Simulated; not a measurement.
**CHB (singlet): B2PLYP, PBE-QIDH over a scan of the distance C2–H3, cc-pVDZ**

How well do these functionals follow the top wave-function level for CHB (singlet) over a scan of the distance C2–H3?

Computed with an electronic-structure code, Gaussian basis. Level: cc-pVDZ, all electrons in the functionals, frozen cores in the correlation of double hybrids and RPA.

Plan: B2PLYP, PBE-QIDH, at 0.860 Å; 0.962 Å; 1.083 Å; 1.203 Å; 1.324 Å; 1.507 Å; 1.764 Å; 1.998 Å; 2.354 Å; 2.969 Å; 3.644 Å.

17 further runs of the same task are left out: 7 that didn't finish, 10 set aside as unsound or not needed.

## 1. What is computed

The geometry derives from a PBE0/def2-TZVP stationary point (not a proven minimum). One bond is set to the value named and the two fragments are kept rigid.

3 atoms, charge 0, spin multiplicity 1.

Atoms are counted from 1 here; the program's logs count them from 0.

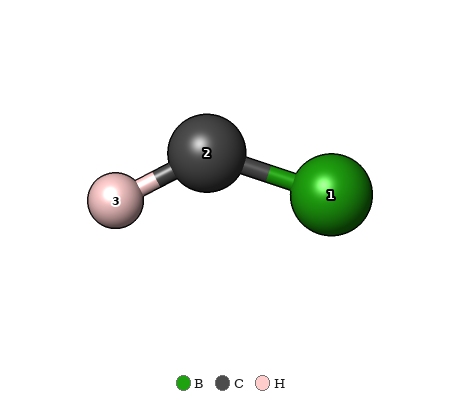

The geometry (boron green, carbon dark grey, hydrogen pink); atoms are numbered from 1 in the order of the file.

No dispersion term is added.

The geometry shown and the zero of energy belong to the point 1.083 Å. The yardstick, UCCSD(T), and other wave-function levels (R restricted, U unrestricted, valence and pair active spaces) come from earlier runs.

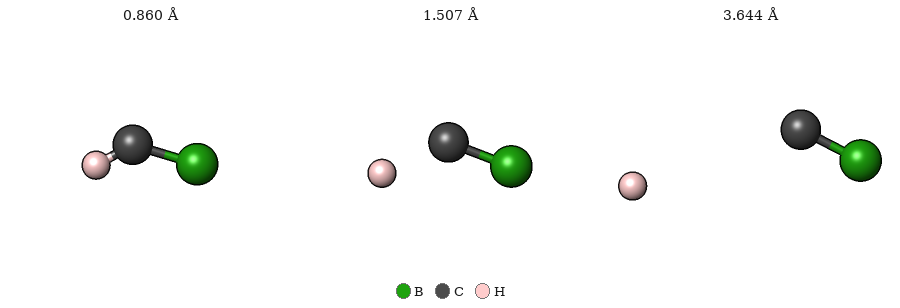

Three points of the scan; sticks are drawn by distance.

## 2. B2PLYP, 0.860 Å

in.yaml reads:

```yaml
crystal:
  periodic: [false, false, false]
  atoms:
    - {symbol: B, position_ang: [0.000000, 0.090141, 0.776082]}
    - {symbol: C, position_ang: [0.000000, -0.115236, -0.591537]}
    - {symbol: H, position_ang: [0.000000, 0.406333, -1.275325]}
basis:
  gaussian: {orbitals: cc-pVDZ}
magnetization: {spin_polarized: true, initial_magnetization: 0}
hamiltonian: {xc: {name: B2PLYP}}
correlation: {electrons: outside_noble_gas}
```

Started as:

```bash
dft run in.yaml --threads 1 --pin off --events-out ev --progress --plain --max-ram 2393MiB
```

Log:

```text
Functional definition: B2PLYP
  name "B2PLYP"
  cite "Grimme, J. Chem. Phys. 124, 034108 (2006) doi:10.1063/1.2148954"
  cite "Becke, Phys. Rev. A 38, 3098 (1988) doi:10.1103/PhysRevA.38.3098"
  cite "Lee, Yang & Parr, Phys. Rev. B 37, 785 (1988) doi:10.1103/PhysRevB.37.785"
  parameter a = 0.53
  parameter c = 0.27
  exchange = (1 - a)*b88_x + a*exact_x
  correlation = (1 - c)*lyp_c + c*(mp2_os + mp2_ss)
308 factors; integrals over basis functions are off by at most 1.0e-3 eV
mean field evaluation 1: about -1707.5804 eV, gradient 3.7e1 eV
mean field evaluation 2: about -1707.5808 eV, gradient 3.7e1 eV
mean field evaluation 4: about -1716.5563 eV, gradient 3.8e0 eV
mean field evaluation 8: about -1716.8222 eV, gradient 2.0e-1 eV
mean field evaluation 16: about -1716.8241 eV, gradient 2.5e-4 eV
mean field evaluation 32: about -1718.1450 eV, gradient 2.0e-2 eV
mean field evaluation 64: about -1718.1428 eV, gradient 2.2e-2 eV
mean field evaluation 96: about -1717.7826 eV, gradient 5.5e0 eV
mean field evaluation 128: about -1718.1598 eV, gradient 3.3e-1 eV
mean field evaluation 160: about -1710.2497 eV, gradient 1.2e1 eV
mean field evaluation 192: about -1717.3062 eV, gradient 2.5e0 eV
mean field -1718.16281297 eV, -63.1413187639 hartree, gradient 1.5e-6 eV, S^2 1.041077; 13 other end points of the search recorded, 0 dependent functions left out
2 core orbitals not correlated: weight in the atoms' cores, before any rotation towards them, 1.000 or more for the frozen orbitals, at most 0.000 for the correlated occupied ones
reference -1718.16291761 eV, -63.1413226095 hartree; 4, 4 occupied and 27, 27 virtual orbitals, 308 factors
second order -5.39739904 eV of doubles, -0.00000000 eV of singles
Total energy: -1719.62021535 eV, -63.1948773138 hartree
```

Run time: 2.9 s. Hardware: 1 thread of Intel Xeon 6975P-C, shared host.

From the report: ⟨S²⟩ of the determinant 1.041 (pure singlet: 0.00). The determinant is far from a pure spin state, so its energy mixes those of several spin states (harmless only where they are near-degenerate, as at dissociation).

## 3. B2PLYP, 0.962 Å

in.yaml reads:

```yaml
crystal:
  periodic: [false, false, false]
  atoms:
    - {symbol: B, position_ang: [0.000000, 0.087524, 0.779512]}
    - {symbol: C, position_ang: [0.000000, -0.117853, -0.588107]}
    - {symbol: H, position_ang: [0.000000, 0.465577, -1.352995]}
basis:
  gaussian: {orbitals: cc-pVDZ}
magnetization: {spin_polarized: true, initial_magnetization: 0}
hamiltonian: {xc: {name: B2PLYP}}
correlation: {electrons: outside_noble_gas}
```

Same command.

Log, shortened:

```text
Functional definition: B2PLYP
  name "B2PLYP"
  cite "Grimme, J. Chem. Phys. 124, 034108 (2006) doi:10.1063/1.2148954"
  cite "Becke, Phys. Rev. A 38, 3098 (1988) doi:10.1103/PhysRevA.38.3098"
  cite "Lee, Yang & Parr, Phys. Rev. B 37, 785 (1988) doi:10.1103/PhysRevB.37.785"
[...]
308 factors; integrals over basis functions are off by at most 1.1e-3 eV
[...]
mean field -1719.31615010 eV, -63.1837031217 hartree, gradient 2.1e-6 eV, S^2 1.040980; 13 other end points of the search recorded, 0 dependent functions left out
2 core orbitals not correlated: weight in the atoms' cores, before any rotation towards them, 1.000 or more for the frozen orbitals, at most 0.000 for the correlated occupied ones
reference -1719.31625637 eV, -63.1837070273 hartree; 4, 4 occupied and 27, 27 virtual orbitals, 308 factors
second order -5.46927153 eV of doubles, -0.00000000 eV of singles
Total energy: -1720.79295969 eV, -63.2379748731 hartree
```

Run time: 3 s. Hardware: 1 thread of Intel Xeon 6975P-C, shared host.

From the report: ⟨S²⟩ of the determinant 1.041 (pure singlet: 0.00). The determinant is far from a pure spin state, so its energy mixes those of several spin states (harmless only where they are near-degenerate, as at dissociation).

## 4. B2PLYP, 1.083 Å

in.yaml reads:

```yaml
crystal:
  periodic: [false, false, false]
  atoms:
    - {symbol: B, position_ang: [0.000000, 0.084416, 0.783587]}
    - {symbol: C, position_ang: [0.000000, -0.120961, -0.584032]}
    - {symbol: H, position_ang: [0.000000, 0.535945, -1.445249]}
basis:
  gaussian: {orbitals: cc-pVDZ}
magnetization: {spin_polarized: true, initial_magnetization: 0}
hamiltonian: {xc: {name: B2PLYP}}
correlation: {electrons: outside_noble_gas}
```

Same command.

Log, shortened:

```text
Functional definition: B2PLYP
  name "B2PLYP"
  cite "Grimme, J. Chem. Phys. 124, 034108 (2006) doi:10.1063/1.2148954"
  cite "Becke, Phys. Rev. A 38, 3098 (1988) doi:10.1103/PhysRevA.38.3098"
  cite "Lee, Yang & Parr, Phys. Rev. B 37, 785 (1988) doi:10.1103/PhysRevB.37.785"
[...]
310 factors; integrals over basis functions are off by at most 1.1e-3 eV
[...]
mean field -1719.67992601 eV, -63.1970716398 hartree, gradient 1.1e-6 eV, S^2 1.042215; 12 other end points of the search recorded, 0 dependent functions left out
2 core orbitals not correlated: weight in the atoms' cores, before any rotation towards them, 1.000 or more for the frozen orbitals, at most 0.000 for the correlated occupied ones
reference -1719.68003324 eV, -63.1970755807 hartree; 4, 4 occupied and 27, 27 virtual orbitals, 310 factors
second order -5.55725020 eV of doubles, -0.00000000 eV of singles
Total energy: -1721.18049080 eV, -63.2522163787 hartree
```

Run time: 2.7 s. Hardware: 1 thread of Intel Xeon 6975P-C, shared host.

From the report: ⟨S²⟩ of the determinant 1.042 (pure singlet: 0.00). The determinant is far from a pure spin state, so its energy mixes those of several spin states (harmless only where they are near-degenerate, as at dissociation).

## 5. B2PLYP, 1.203 Å

in.yaml reads:

```yaml
crystal:
  periodic: [false, false, false]
  atoms:
    - {symbol: B, position_ang: [0.000000, 0.081342, 0.787618]}
    - {symbol: C, position_ang: [0.000000, -0.124035, -0.580001]}
    - {symbol: H, position_ang: [0.000000, 0.605555, -1.536509]}
basis:
  gaussian: {orbitals: cc-pVDZ}
magnetization: {spin_polarized: true, initial_magnetization: 0}
hamiltonian: {xc: {name: B2PLYP}}
correlation: {electrons: outside_noble_gas}
```

Launched as before.

Log, shortened:

```text
Functional definition: B2PLYP
  name "B2PLYP"
  cite "Grimme, J. Chem. Phys. 124, 034108 (2006) doi:10.1063/1.2148954"
  cite "Becke, Phys. Rev. A 38, 3098 (1988) doi:10.1103/PhysRevA.38.3098"
  cite "Lee, Yang & Parr, Phys. Rev. B 37, 785 (1988) doi:10.1103/PhysRevB.37.785"
[...]
310 factors; integrals over basis functions are off by at most 1.2e-3 eV
[...]
mean field -1719.46408864 eV, -63.1891397629 hartree, gradient 1.4e-6 eV, S^2 1.044989; 13 other end points of the search recorded, 0 dependent functions left out
2 core orbitals not correlated: weight in the atoms' cores, before any rotation towards them, 1.000 or more for the frozen orbitals, at most 0.000 for the correlated occupied ones
reference -1719.46419622 eV, -63.1891437164 hartree; 4, 4 occupied and 27, 27 virtual orbitals, 310 factors
second order -5.64690743 eV of doubles, -0.00000000 eV of singles
Total energy: -1720.98886123 eV, -63.2451741220 hartree
```

Run time: 2.5 s. Hardware: 1 thread of Intel Xeon 6975P-C, shared host.

From the report: ⟨S²⟩ of the determinant 1.045 (pure singlet: 0.00). The determinant is far from a pure spin state, so its energy mixes those of several spin states (harmless only where they are near-degenerate, as at dissociation).

From 1.083 Å: +4.4 kcal/mol.

## 6. B2PLYP, 1.324 Å

in.yaml reads:

```yaml
crystal:
  periodic: [false, false, false]
  atoms:
    - {symbol: B, position_ang: [0.000000, 0.078238, 0.791687]}
    - {symbol: C, position_ang: [0.000000, -0.127139, -0.575932]}
    - {symbol: H, position_ang: [0.000000, 0.675835, -1.628647]}
basis:
  gaussian: {orbitals: cc-pVDZ}
magnetization: {spin_polarized: true, initial_magnetization: 0}
hamiltonian: {xc: {name: B2PLYP}}
correlation: {electrons: outside_noble_gas}
```

The command is unchanged.

Log, shortened:

```text
Functional definition: B2PLYP
  name "B2PLYP"
  cite "Grimme, J. Chem. Phys. 124, 034108 (2006) doi:10.1063/1.2148954"
  cite "Becke, Phys. Rev. A 38, 3098 (1988) doi:10.1103/PhysRevA.38.3098"
  cite "Lee, Yang & Parr, Phys. Rev. B 37, 785 (1988) doi:10.1103/PhysRevB.37.785"
[...]
310 factors; integrals over basis functions are off by at most 1.4e-3 eV
[...]
mean field -1718.96229174 eV, -63.1706990668 hartree, gradient 1.7e-6 eV, S^2 1.049823; 13 other end points of the search recorded, 0 dependent functions left out
2 core orbitals not correlated: weight in the atoms' cores, before any rotation towards them, 1.000 or more for the frozen orbitals, at most 0.000 for the correlated occupied ones
reference -1718.96239894 eV, -63.1707030066 hartree; 4, 4 occupied and 27, 27 virtual orbitals, 310 factors
second order -5.74154366 eV of doubles, -0.00000000 eV of singles
Total energy: -1720.51261573 eV, -63.2276724228 hartree
```

Wall time 2.7 s (1 thread of Intel Xeon 6975P-C, shared host).

From the report: ⟨S²⟩ of the determinant 1.050 (pure singlet: 0.00). The determinant is far from a pure spin state, so its energy mixes those of several spin states (harmless only where they are near-degenerate, as at dissociation).

From 1.083 Å: +15.4 kcal/mol.

## 7. B2PLYP, 1.507 Å

in.yaml reads:

```yaml
crystal:
  periodic: [false, false, false]
  atoms:
    - {symbol: B, position_ang: [0.000000, 0.073543, 0.797841]}
    - {symbol: C, position_ang: [0.000000, -0.131834, -0.569778]}
    - {symbol: H, position_ang: [0.000000, 0.782125, -1.767996]}
basis:
  gaussian: {orbitals: cc-pVDZ}
magnetization: {spin_polarized: true, initial_magnetization: 0}
hamiltonian: {xc: {name: B2PLYP}}
correlation: {electrons: outside_noble_gas}
```

The command is unchanged.

Log, shortened:

```text
Functional definition: B2PLYP
  name "B2PLYP"
  cite "Grimme, J. Chem. Phys. 124, 034108 (2006) doi:10.1063/1.2148954"
  cite "Becke, Phys. Rev. A 38, 3098 (1988) doi:10.1103/PhysRevA.38.3098"
  cite "Lee, Yang & Parr, Phys. Rev. B 37, 785 (1988) doi:10.1103/PhysRevB.37.785"
[...]
310 factors; integrals over basis functions are off by at most 1.3e-3 eV
[...]
mean field -1718.00071659 eV, -63.1353618321 hartree, gradient 1.5e-6 eV, S^2 1.063998; 13 other end points of the search recorded, 0 dependent functions left out
2 core orbitals not correlated: weight in the atoms' cores, before any rotation towards them, 1.000 or more for the frozen orbitals, at most 0.000 for the correlated occupied ones
reference -1718.00082429 eV, -63.1353657898 hartree; 4, 4 occupied and 27, 27 virtual orbitals, 310 factors
second order -5.89319708 eV of doubles, -0.00000000 eV of singles
Total energy: -1719.59198750 eV, -63.1938399593 hartree
```

Wall time 2.7 s (1 thread of Intel Xeon 6975P-C, shared host).

From the report: ⟨S²⟩ of the determinant 1.064 (pure singlet: 0.00). The determinant is far from a pure spin state, so its energy mixes those of several spin states (harmless only where they are near-degenerate, as at dissociation).

From 1.083 Å: +36.6 kcal/mol.

## 8. B2PLYP, 1.764 Å

in.yaml reads:

```yaml
crystal:
  periodic: [false, false, false]
  atoms:
    - {symbol: B, position_ang: [0.000000, 0.066951, 0.806485]}
    - {symbol: C, position_ang: [0.000000, -0.138426, -0.561134]}
    - {symbol: H, position_ang: [0.000000, 0.931397, -1.963694]}
basis:
  gaussian: {orbitals: cc-pVDZ}
magnetization: {spin_polarized: true, initial_magnetization: 0}
hamiltonian: {xc: {name: B2PLYP}}
correlation: {electrons: outside_noble_gas}
```

The command is unchanged.

Log, shortened:

```text
Functional definition: B2PLYP
  name "B2PLYP"
  cite "Grimme, J. Chem. Phys. 124, 034108 (2006) doi:10.1063/1.2148954"
  cite "Becke, Phys. Rev. A 38, 3098 (1988) doi:10.1103/PhysRevA.38.3098"
  cite "Lee, Yang & Parr, Phys. Rev. B 37, 785 (1988) doi:10.1103/PhysRevB.37.785"
[...]
311 factors; integrals over basis functions are off by at most 1.3e-3 eV
[...]
mean field -1716.67135482 eV, -63.0865086879 hartree, gradient 1.8e-9 eV, S^2 1.181830; 9 other end points of the search recorded, 0 dependent functions left out
2 core orbitals not correlated: weight in the atoms' cores, before any rotation towards them, 1.000 or more for the frozen orbitals, at most 0.000 for the correlated occupied ones
reference -1716.67146635 eV, -63.0865127868 hartree; 4, 4 occupied and 27, 27 virtual orbitals, 311 factors
second order -5.59497075 eV of doubles, -0.00000000 eV of singles
Total energy: -1718.18210846 eV, -63.1420278601 hartree
```

It took 2.9 s on 1 thread of Intel Xeon 6975P-C, shared host.

From the report: ⟨S²⟩ of the determinant 1.182 (pure singlet: 0.00). The determinant is far from a pure spin state, so its energy mixes those of several spin states (harmless only where they are near-degenerate, as at dissociation).

From 1.083 Å: +69.1 kcal/mol.

## 9. B2PLYP, 1.998 Å

in.yaml reads:

```yaml
crystal:
  periodic: [false, false, false]
  atoms:
    - {symbol: B, position_ang: [0.000000, 0.060948, 0.814354]}
    - {symbol: C, position_ang: [0.000000, -0.144429, -0.553265]}
    - {symbol: H, position_ang: [0.000000, 1.067310, -2.141879]}
basis:
  gaussian: {orbitals: cc-pVDZ}
magnetization: {spin_polarized: true, initial_magnetization: 0}
hamiltonian: {xc: {name: B2PLYP}}
correlation: {electrons: outside_noble_gas}
```

Launched as before.

Log, shortened:

```text
Functional definition: B2PLYP
  name "B2PLYP"
  cite "Grimme, J. Chem. Phys. 124, 034108 (2006) doi:10.1063/1.2148954"
  cite "Becke, Phys. Rev. A 38, 3098 (1988) doi:10.1103/PhysRevA.38.3098"
  cite "Lee, Yang & Parr, Phys. Rev. B 37, 785 (1988) doi:10.1103/PhysRevB.37.785"
[...]
310 factors; integrals over basis functions are off by at most 1.3e-3 eV
[...]
mean field -1715.88804803 eV, -63.0577226945 hartree, gradient 1.0e-6 eV, S^2 1.514946; 16 other end points of the search recorded, 0 dependent functions left out
2 core orbitals not correlated: weight in the atoms' cores, before any rotation towards them, 1.000 or more for the frozen orbitals, at most 0.000 for the correlated occupied ones
reference -1715.88816789 eV, -63.0577270992 hartree; 4, 4 occupied and 27, 27 virtual orbitals, 310 factors
second order -5.06757161 eV of doubles, -0.00000000 eV of singles
Total energy: -1717.25641223 eV, -63.1080091511 hartree
```

It took 3.7 s on 1 thread of Intel Xeon 6975P-C, shared host.

From the report: ⟨S²⟩ of the determinant 1.515 (pure singlet: 0.00). The determinant is far from a pure spin state, so its energy mixes those of several spin states (harmless only where they are near-degenerate, as at dissociation).

From 1.083 Å: +90.5 kcal/mol.

## 10. B2PLYP, 2.354 Å

in.yaml reads:

```yaml
crystal:
  periodic: [false, false, false]
  atoms:
    - {symbol: B, position_ang: [0.000000, 0.051816, 0.826327]}
    - {symbol: C, position_ang: [0.000000, -0.153561, -0.541292]}
    - {symbol: H, position_ang: [0.000000, 1.274083, -2.412962]}
basis:
  gaussian: {orbitals: cc-pVDZ}
magnetization: {spin_polarized: true, initial_magnetization: 0}
hamiltonian: {xc: {name: B2PLYP}}
correlation: {electrons: outside_noble_gas}
```

Same command.

Log, shortened:

```text
Functional definition: B2PLYP
  name "B2PLYP"
  cite "Grimme, J. Chem. Phys. 124, 034108 (2006) doi:10.1063/1.2148954"
  cite "Becke, Phys. Rev. A 38, 3098 (1988) doi:10.1103/PhysRevA.38.3098"
  cite "Lee, Yang & Parr, Phys. Rev. B 37, 785 (1988) doi:10.1103/PhysRevB.37.785"
[...]
310 factors; integrals over basis functions are off by at most 7.3e-4 eV
[...]
mean field -1715.36108660 eV, -63.0383572192 hartree, gradient 1.2e-6 eV, S^2 1.804331; 16 other end points of the search recorded, 0 dependent functions left out
2 core orbitals not correlated: weight in the atoms' cores, before any rotation towards them, 1.000 or more for the frozen orbitals, at most 0.000 for the correlated occupied ones
reference -1715.36121436 eV, -63.0383619143 hartree; 4, 4 occupied and 27, 27 virtual orbitals, 310 factors
second order -4.67078908 eV of doubles, -0.00000000 eV of singles
Total energy: -1716.62232741 eV, -63.0847069641 hartree
```

Wall time 4.5 s (1 thread of Intel Xeon 6975P-C, shared host).

From the report: ⟨S²⟩ of the determinant 1.804 (pure singlet: 0.00). The determinant is far from a pure spin state, so its energy mixes those of several spin states (harmless only where they are near-degenerate, as at dissociation).

From 1.083 Å: +105.1 kcal/mol.

## 11. B2PLYP, 2.969 Å

in.yaml reads:

```yaml
crystal:
  periodic: [false, false, false]
  atoms:
    - {symbol: B, position_ang: [0.000000, 0.036039, 0.847010]}
    - {symbol: C, position_ang: [0.000000, -0.169338, -0.520609]}
    - {symbol: H, position_ang: [0.000000, 1.631289, -2.881267]}
basis:
  gaussian: {orbitals: cc-pVDZ}
magnetization: {spin_polarized: true, initial_magnetization: 0}
hamiltonian: {xc: {name: B2PLYP}}
correlation: {electrons: outside_noble_gas}
```

Launched as before.

Log, shortened:

```text
Functional definition: B2PLYP
  name "B2PLYP"
  cite "Grimme, J. Chem. Phys. 124, 034108 (2006) doi:10.1063/1.2148954"
  cite "Becke, Phys. Rev. A 38, 3098 (1988) doi:10.1103/PhysRevA.38.3098"
  cite "Lee, Yang & Parr, Phys. Rev. B 37, 785 (1988) doi:10.1103/PhysRevB.37.785"
[...]
312 factors; integrals over basis functions are off by at most 7.3e-4 eV
[...]
mean field -1715.18278119 eV, -63.0318046162 hartree, gradient 1.8e-6 eV, S^2 2.007530; 20 other end points of the search recorded, 0 dependent functions left out
2 core orbitals not correlated: weight in the atoms' cores, before any rotation towards them, 1.000 or more for the frozen orbitals, at most 0.000 for the correlated occupied ones
reference -1715.18292160 eV, -63.0318097759 hartree; 4, 4 occupied and 27, 27 virtual orbitals, 312 factors
second order -4.43226449 eV of doubles, -0.00000000 eV of singles
Total energy: -1716.37963301 eV, -63.0757881092 hartree
```

Run time: 7 s. Hardware: 1 thread of Intel Xeon 6975P-C, shared host.

From the report: ⟨S²⟩ of the determinant 2.008 (pure singlet: 0.00). The determinant is far from a pure spin state, so its energy mixes those of several spin states (harmless only where they are near-degenerate, as at dissociation).

From 1.083 Å: +110.7 kcal/mol.

## 12. B2PLYP, 3.644 Å

in.yaml reads:

```yaml
crystal:
  periodic: [false, false, false]
  atoms:
    - {symbol: B, position_ang: [0.000000, 0.018724, 0.869711]}
    - {symbol: C, position_ang: [0.000000, -0.186653, -0.497908]}
    - {symbol: H, position_ang: [0.000000, 2.023345, -3.395260]}
basis:
  gaussian: {orbitals: cc-pVDZ}
magnetization: {spin_polarized: true, initial_magnetization: 0}
hamiltonian: {xc: {name: B2PLYP}}
correlation: {electrons: outside_noble_gas}
```

The command is unchanged.

Log, shortened:

```text
Functional definition: B2PLYP
  name "B2PLYP"
  cite "Grimme, J. Chem. Phys. 124, 034108 (2006) doi:10.1063/1.2148954"
  cite "Becke, Phys. Rev. A 38, 3098 (1988) doi:10.1103/PhysRevA.38.3098"
  cite "Lee, Yang & Parr, Phys. Rev. B 37, 785 (1988) doi:10.1103/PhysRevB.37.785"
[...]
311 factors; integrals over basis functions are off by at most 7.3e-4 eV
[...]
mean field -1715.15605200 eV, -63.0308223366 hartree, gradient 2.6e-6 eV, S^2 2.023320; 25 other end points of the search recorded, 0 dependent functions left out
2 core orbitals not correlated: weight in the atoms' cores, before any rotation towards them, 1.000 or more for the frozen orbitals, at most 0.000 for the correlated occupied ones
reference -1715.15620196 eV, -63.0308278473 hartree; 4, 4 occupied and 27, 27 virtual orbitals, 311 factors
second order -4.38305223 eV of doubles, -0.00000000 eV of singles
Total energy: -1716.33962606 eV, -63.0743178809 hartree
```

Wall time 8.5 s (1 thread of Intel Xeon 6975P-C, shared host).

From the report: ⟨S²⟩ of the determinant 2.023 (pure singlet: 0.00). The determinant is far from a pure spin state, so its energy mixes those of several spin states (harmless only where they are near-degenerate, as at dissociation).

From 1.083 Å: +111.6 kcal/mol.

(Continued in part 2 of 2.)
